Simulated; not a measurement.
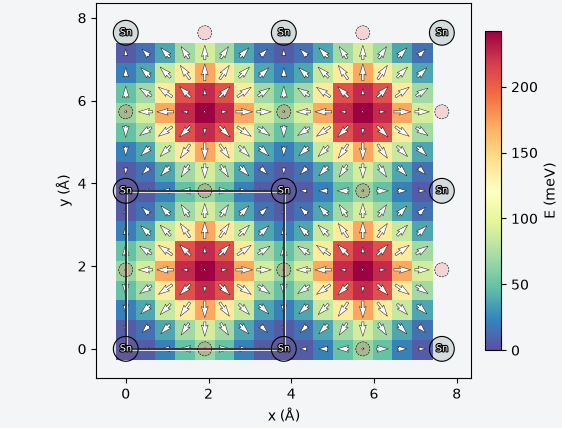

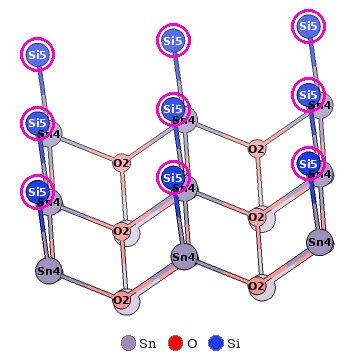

Energy landscape of Si on a two-dimensional sheet of SnO (4 atoms of substrate and one adsorbate in a 1 × 1 cell). Si is moved over the surface cell; relaxed at each place: the height of the adsorbate's atoms; substrate rigid; the origin of the map has the adsorbate above Sn4. Places are given modulo a cell vector. The map is drawn in real space over the plane of the surface. Grid: 8 × 8 points; 15 points were computed and 49 follow by symmetry. Energies: meV, counted from the lowest grid point. The magnetic moment jumps between some neighbouring points. With one adsorbate in each 1 × 1 cell, its nearest image is 3.8 Å away, so neighbouring adsorbates interact. The calculation used DFT PBE+D3(BJ), scalar-relativistic, plane waves, PAW. Settings: cutoff 420 eV, k-mesh 7×7×1, gaussian smearing 0.05 eV, spin-polarised.

Drawn: one coloured cell a grid point, arrows along the force (downhill), their lengths compressed, labelled circles for the atoms of the top layer and small ones for the second layer, the outline of one cell of the 2 × 2 shown. The second picture is the structure at the lowest point; rings mark the moved atoms.

Where are the lowest and the highest points?

The lowest grid point is at the top site over a surface Sn atom, (0/8, 0/8) of the cell vectors. The highest grid point, a fourfold hollow over a third-layer Sn atom, (4/8, 4/8) of the cell vectors, lies 242 meV above the lowest. At the lowest point the adsorbate has 1 Sn at 2.57 Å as nearest neighbours, at the highest 4 Sn at 3.22 Å. Its relaxed height above the top atom is 2.57 Å at the lowest and 1.76 Å at the highest point.

Each point was launched as `dft run input.yaml --threads 1 --pin off --max-ram 3072MiB --backend cpu --events-out ev --progress --plain --runs-dir out`. Time for the 15 points that were run: 26 min on 1 thread of Intel(R) Xeon(R) Platinum 8488C (Sapphire Rapids) (shared host).

PAW datasets: the set soft_1.
